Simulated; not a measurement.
# Infrared lines of BeS

BeS in the cubic space group F4̄3m, a = 4.796 Å. Zone-centre modes computed with LDA from force constants that density-functional perturbation theory gave on 4 × 4 × 4 wavevectors (a plane-wave cutoff of 420 eV and 8 × 8 × 8 k-points), at the computed lattice constants. Each line is drawn with a width of 8 cm⁻¹, chosen for the plot; the lines are those of transverse modes, and the longitudinal ones of polar modes lie higher.

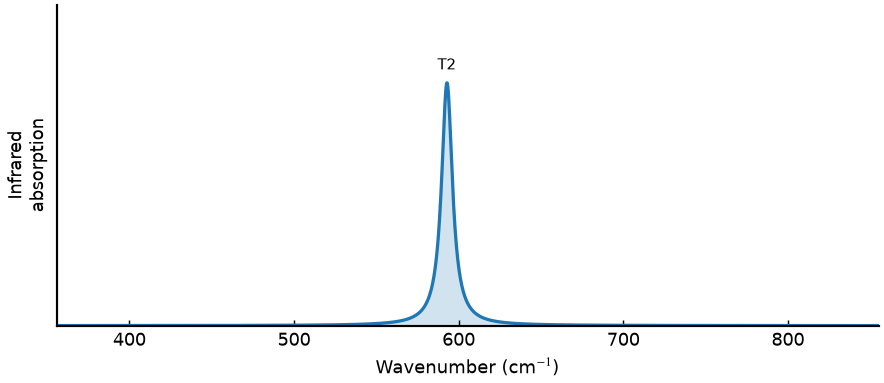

With two atoms in the primitive cell there are 3 optical modes. The two transverse ones lie at 592.9 cm⁻¹; the longitudinal one is lifted by its electric field. The vibrations raise the dielectric constant from 5.43 (electrons alone) to 7.14. By the Lyddane–Sachs–Teller relation the longitudinal partner of the single infrared mode then lies at 680 cm⁻¹.

Cost of the run (DFPT phonons, LDA, BeS, 2 atoms, k-mesh 8×8×8, cutoff 420 eV, q-mesh 4×4×4): 17 s of wall time on 4 threads of Arm Neoverse V2, shared host.
